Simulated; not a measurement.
**Run report: Sb, single-point calculation**

- system: Sb (Cmcm, 2 atoms in the cell)
- method: DFT PBEsol, scalar-relativistic, plane waves, PAW, no spin polarisation

The structure derives from an entry of the Crystallography Open Database. It belongs to a series of runs on one base structure; here: strain -0.0150 x Voigt [1, -1, 0, 0, 0, 0], atoms carried along. Figures and captions count atoms from 1; the log counts them from 0 in places.

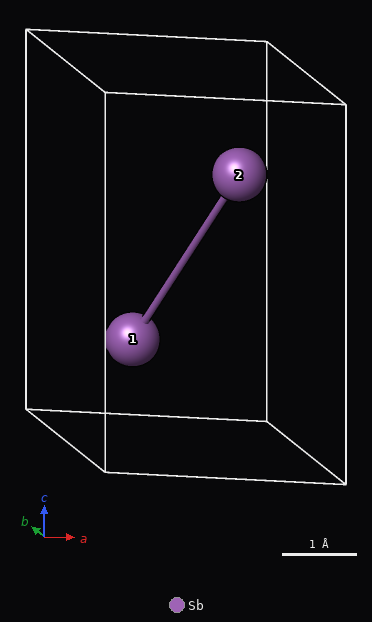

*The input geometry (ball-and-stick view of the cell of the calculation, seen slightly off an axis; atoms are numbered from 1 in the order of the input). An atom can appear more than once, as a periodic image.*

Near neighbours in the periodic cell (some may lie outside the picture): Sb has 12 Sb at 3.29 to 3.39 Å.

## Results in brief

| quantity | value |
| --- | --- |
| outcome | converged |
| space group (tolerance 0.01 Å) | Cmcm (63) |
| electrons treated | 30 |
| free energy | −12815.7187 eV |
| Fermi energy | 11.956 eV |
| gap on the k-point mesh | none (metallic) |
| pressure | −0.07 GPa |
| largest force (length of the vector) | 0.027 eV/Å |
| hardware | 1 thread of Arm Neoverse V1, 24 GiB of memory available, shared host |
| wall time | 34 s |
| peak memory | 0.64 GiB |

## The input
```yaml
crystal:
  lattice:
    - [3.3184651768, 0.0, 0.0]
    - [-1.6592325884, 2.9614043369, 0.0]
    - [0.0, 0.0, 5.33]
  atoms:
    - { symbol: Sb, position: [0.3333333333, 0.6666666667, 0.25] }
    - { symbol: Sb, position: [0.6666666667, 0.3333333333, 0.75] }
basis:
  ecutwfc: 420
kpoints:
  mp_grid: { grid: [18, 18, 10] }
hamiltonian:
  xc: pbesol
scf:
  occupations: { method: gaussian, width: 0.15 }
output:
  forces: true
  stress: true
  eigenvalues: true
  write_density: true
  write_potential: true
  elf: true
  volumetric_format: npy
```

Command:
```bash
dft run input.yaml --threads 1 --pin off --max-ram 2560MiB --backend cpu --events-out ev --progress --plain --runs-dir out
```

## The program's output
```
Engine: dft, aarch64-unknown-linux-gnu
Pseudopotentials: kind: paw
Pseudopotential: Sb, paw, valence charge 15, recommended cutoff 420 eV (normal), Sb.paw
Functional definition: PBEsol
  exchange = pbesol_x
  correlation = pbesol_c
Crystal: 2 atoms, lattice volume = 52.380 Å³
Basis set: ecut = 420 eV, 1037 PW (Γ), exchange–correlation on 48×48×72 points (8 copies of the dense FFT grid, shifted against one another)
Bands: 19, of which v1, the nominal top of the filled ones, is band 15 counted from 1 (14 counted from 0)
Symmetry: 8 space group operations
Space group: Cmcm (ITA 63), of the structure as read, at distance tolerance 3.7e-5 Å
k-points: 546 of 3240
Non-local potential: Sb, projectors of the file, l = 0: 2, l = 1: 2, l = 2: 2, l = 3: 2
PAW form: soft (Blöchl's): semilocal exchange-correlation on the pseudo side does not see the compensation charge
PAW frozen core: Sb, regenerated for the run's functional, and the local potential with it (the file was generated under x = pbe(κ = 0.804, μ = 0.2195149727645171), c = pbe(β = 0.06672455060314922))
PAW one-centre angular grid: Sb, 590 points (default); XC on 64 Gauss nodes
Initial density: superposition of atomic densities (neutral atoms: chi_scale 0, normalization atom), corrected by the library's trained network
Initial wavefunctions: pseudopotential atomic-orbital guess
Functional: x = pbesol(κ = 0.804, μ = 0.12345679012345678), c = pbesol(β = 0.046)
SCF iter   1: F=—  HF=-12815.720938 eV  |F-HF|=—  |Δ(HF+E_count)|=         —  Δρ=2.56e-3  dr2=1.73e-3  ethr=1.77e-3  ⟨swp⟩=5.4  Hψ=48820  notcnv=0
preconditioner: auto → Kerker (q_TF=auto, 2.486 Å⁻¹)  [metal: Δε(μ)=0.004 eV  Ē_g=8.648 eV  σ=0.150 eV  W_gap=0.02  n_scr=22 (ndim 8)  ℏωp=16.2 eV  f_vac=0.000  D(μ)=1.35/eV (n_scr^D=4)]
SCF iter   2: F=—  HF=-12815.718878 eV  |F-HF|=—  |Δ(HF+E_count)|=   2.06e-3  Δρ=1.69e-3  dr2=7.80e-4  ethr=5.75e-6  ⟨swp⟩=2.6  Hψ=22439  notcnv=0
SCF iter   3: F=—  HF=-12815.718803 eV  |F-HF|=—  |Δ(HF+E_count)|=   7.47e-5  Δρ=7.61e-4  dr2=1.45e-4  ethr=2.60e-6  ⟨swp⟩=2.0  Hψ=18435  notcnv=0
SCF iter   4: F=—  HF=-12815.718692 eV  |F-HF|=—  |Δ(HF+E_count)|=   1.11e-4  Δρ=1.17e-4  dr2=4.07e-6  ethr=4.82e-7  ⟨swp⟩=2.0  Hψ=18429  notcnv=0
SCF iter   5: F=—  HF=-12815.718691 eV  |F-HF|=—  |Δ(HF+E_count)|=   1.71e-6  Δρ=5.86e-5  dr2=9.80e-7  ethr=1.36e-8  ⟨swp⟩=1.0  Hψ=10240  notcnv=0
SCF iter   6: F=—  HF=-12815.718690 eV  |F-HF|=—  |Δ(HF+E_count)|=   4.56e-7  Δρ=1.94e-5  dr2=1.05e-7  ethr=3.27e-9  ⟨swp⟩=2.3  Hψ=17991  notcnv=0
SCF iter   7: F=-12815.718690 eV  HF=-12815.718690 eV  |F-HF|=5.50e-9  |Δ(HF+E_count)|=   5.83e-8  Δρ=4.00e-6  dr2=4.84e-9  ethr=3.33e-10  ⟨swp⟩=9.5  Hψ=65670  notcnv=0
SCF 1 converged in 7 iterations: F = -12815.718690 eV  dr2 = 4.84e-9
  greatest PAW one-centre occupation: 0.997 electrons in one spin orbital (limit 2), on the Sb atom at site 1 (counted from 0), in its partial waves of l = 2
SCF converged after 7 iterations
Free energy (F): -12815.718690 eV
Harris-Foulkes:  -12815.718690 eV  (|F-HF|=5.50e-9)
Internal energy: -12815.703556 eV  (E = F + TS)
E sigma→0 (E₀):  -12815.711123 eV
Entropy (-TS):   -0.015134 eV (-7.567 meV/atom)
Fermi energy:    11.956096 eV
--- Per-component energies (eV) ---
  E_band       = -278.753594
  E_kinetic    = 414.895339
  E_local      = -2827.609467  (includes V_loc(G=0)·N_el)
  E_nonlocal   = 726.805890
  E_hartree    = 1293.042426
  E_xc         = -275.761654
  E_vxc        = -194.186578  (∫ρ·V_xc dr)
  E_paw        = -8997.437852  (= ΣΔE_a)
  E_vpaw       = -984.738934  (= ΣTr[D̂ρ^β])
  E_aug_tail   = -0.000004  (compensation charges beyond the density's cutoff)
  E_ewald      = -3150.301948
  E_core_change = 0.663714  (= ΣΔE_core)
  E_smearing   = -0.015134  (= −TS)
  E_closure    = -0.000000  (closes the sum)
  Σ components = -12815.718690   (vs F -12815.718690, Δ=0.00e0)
--- Forces (eV/Å), atoms counted from 1 ---
  atom   1  Sb     0.00000000     0.02697703     0.00000000
  atom   2  Sb     0.00000000    -0.02697703     0.00000000
  max |Σ_I F_I| component: 0.00e0 eV/Å
--- Stress (GPa, compression-positive) ---
       -0.682103       0.000000       0.000000
        0.000000      -0.470458       0.000000
        0.000000       0.000000       0.948161
  P = ⅓ Tr σ = -0.0681 GPa (-0.681 kbar)
--- Band table (eV; the first three rows and the last of 546) ---
  k-point 0: bands = ["-17.2593", "-17.2583", "-17.2463", "-17.2437", "-17.2421", "-17.2401", "-17.2374", "-17.2329", "-17.1771", "-17.1770", "-1.1874", "3.0486", "6.0368", "15.1090", "15.5068", "16.8799", "17.3311", "18.0317", "19.5393"]
  k-point 1: bands = ["-17.2593", "-17.2590", "-17.2492", "-17.2460", "-17.2445", "-17.2348", "-17.2339", "-17.2318", "-17.1779", "-17.1777", "-1.1338", "2.7323", "6.4594", "15.1501", "15.5483", "16.8438", "17.2904", "17.4927", "19.5751"]
  k-point 2: bands = ["-17.2609", "-17.2591", "-17.2514", "-17.2495", "-17.2467", "-17.2366", "-17.2260", "-17.2233", "-17.1802", "-17.1801", "-0.9732", "2.0750", "7.4347", "15.2692", "15.6704", "16.2340", "16.7323", "17.1676", "19.6832"]
  k-point 545: bands = ["-17.2703", "-17.2703", "-17.2307", "-17.2307", "-17.2245", "-17.2245", "-17.1960", "-17.1960", "-17.1678", "-17.1678", "3.2107", "3.2107", "7.8708", "7.8708", "10.2005", "10.2005", "14.7247", "14.7247", "19.9589"]
```

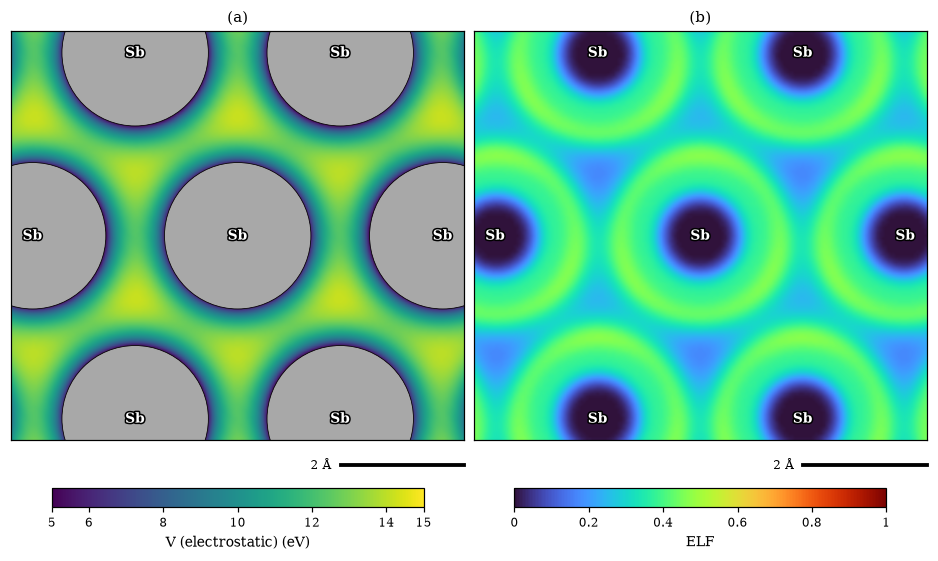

*(a) electrostatic potential (local pseudopotential plus Hartree) felt by an electron; (b) electron localisation function on the (001) plane of the conventional cell. Grey discs, where drawn, cover atomic cores.*

Sb–Sb (3.39 Å): the ELF is about 0.30 at the midpoint (no localised pair between them). Outside the cores the potential energy rises away from the atoms and is highest about 1.9 Å from the nearest atoms; outside the discs it spans about 9 eV, and its zero is arbitrary. Core electrons are frozen (PAW), so the fields are smoothed inside the atomic spheres.
